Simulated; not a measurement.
# V_P in BP: formation energy and charge states

A P vacancy (V_P) in BP (F4̄3m), in a supercell of 54 atoms. The energies are PBEsol results of an electronic-structure code, at geometries from r²SCAN. Zero on the horizontal axis is the valence edge.

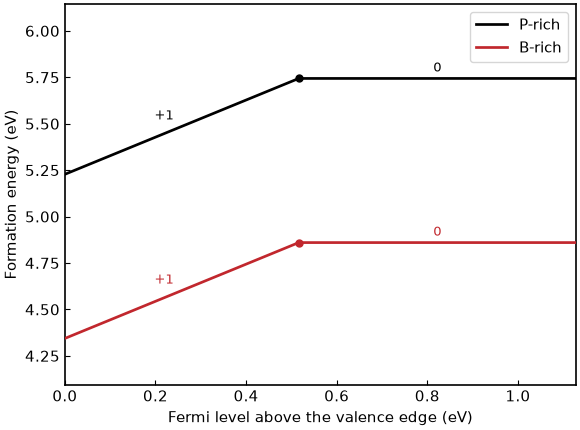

From the valence edge to the conduction edge the lowest charge state goes +1 → 0. The transition level is ε(+1/0) = 0.52 eV above the valence edge. Going from P-rich to B-rich conditions lowers all formation energies by 0.88 eV and leaves the transition levels where they are. Compounds other than the host aren't considered in these limits. Charge states from +3 to −1 were run. In charge states +3, +2 and −1 carriers would sit in a band of the host, so they are left out. The corrections for finite cell size reach 0.23 eV. PBEsol gives a gap of 1.13 eV, probably less than the measured one, and it can misplace deep levels by several tenths of an eV.

Values given without a source come from calculations.

Wall times in the study that this comes from, which may hold more runs than are used here, all on 4 threads of Arm Neoverse V2, shared host:

| run | level | formula | atoms | charge | k-mesh | cutoff | wall time |
| --- | --- | --- | --- | --- | --- | --- | --- |
| SCF | PBEsol | B27P26 | 53 | -1 | 2×2×2 | 420 eV | 16 s |
| SCF | PBEsol, spin-polarised | B27P26 | 53 | 0 | 2×2×2 | 420 eV | 48 s |
| SCF | PBEsol | B27P26 | 53 | +1 | 2×2×2 | 420 eV | 15 s |
| SCF | PBEsol, spin-polarised | B27P26 | 53 | +2 | 2×2×2 | 420 eV | 42 s |
| SCF | PBEsol | B27P26 | 53 | +3 | 2×2×2 | 420 eV | 16 s |
| SCF | PBEsol, spin-polarised | B27P26 | 53 | -1 | 2×2×2 | 420 eV | 50 s |
| SCF | PBEsol, spin-polarised | B27P26 | 53 | +3 | 2×2×2 | 420 eV | 41 s |
| SCF and bands | PBEsol | BP | 2 | 0 | 6×6×6 | 420 eV | 1 s |
| place-levels (post-processing) | PBEsol | B27P26 | 53 | 0 | – | – | 0.31 s |

Each time is that of one step. Some steps read the files of earlier runs, which need not all be listed here.
